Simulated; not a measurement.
# Optical absorption of MgS by LDA, r²SCAN and PBE

Niningerite (MgS) in the cubic space group Fm3̄m, with a = 5.203 Å. The same cell was run with LDA, r²SCAN and PBE on 10 × 10 × 10 k-points, from independent transitions between the bands. The plot shows ε₂.

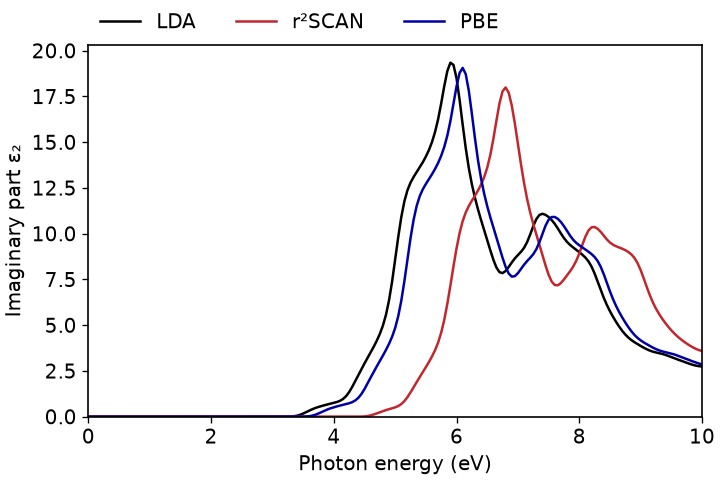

| functional | smallest vertical gap (eV) | ε∞ | one peak of ε₂ (eV) |
| --- | --- | --- | --- |
| LDA | 3.48 | 6.18 | 5.9 |
| r²SCAN | 4.64 | 5.15 | 6.8 |
| PBE | 3.72 | 5.90 | 6.1 |

r²SCAN opens the widest vertical gap, 4.64 eV, 1.16 eV more than LDA, and has the lowest ε∞. Moved up by 0.90 eV, the curve of LDA stays within 9 % of the tallest peak from that of r²SCAN. Small bumps can be left over from the k-mesh. The attraction between electron and hole is left out; it would move strength to lower energies. Local fields are left out. With LDA the smallest gap of all, 2.77 eV on the mesh, is indirect; the weak absorption that sets in there needs phonons and is missing here. All of these functionals as a rule give too small a gap.

Unless a measurement is named, the values are calculated.

Measured cost of the runs behind these results (SCF and optical response, MgS, 2 atoms, k-mesh 7×7×7, dense mesh 10×10×10), all on 4 threads of Intel Xeon 6975P-C (Granite Rapids), shared host:

| level | cutoff | wall time |
| --- | --- | --- |
| PBE | 420 eV | 3.2 s |
| LDA | 420 eV | 3.5 s |
| r2SCAN | 500 eV | 5 s |
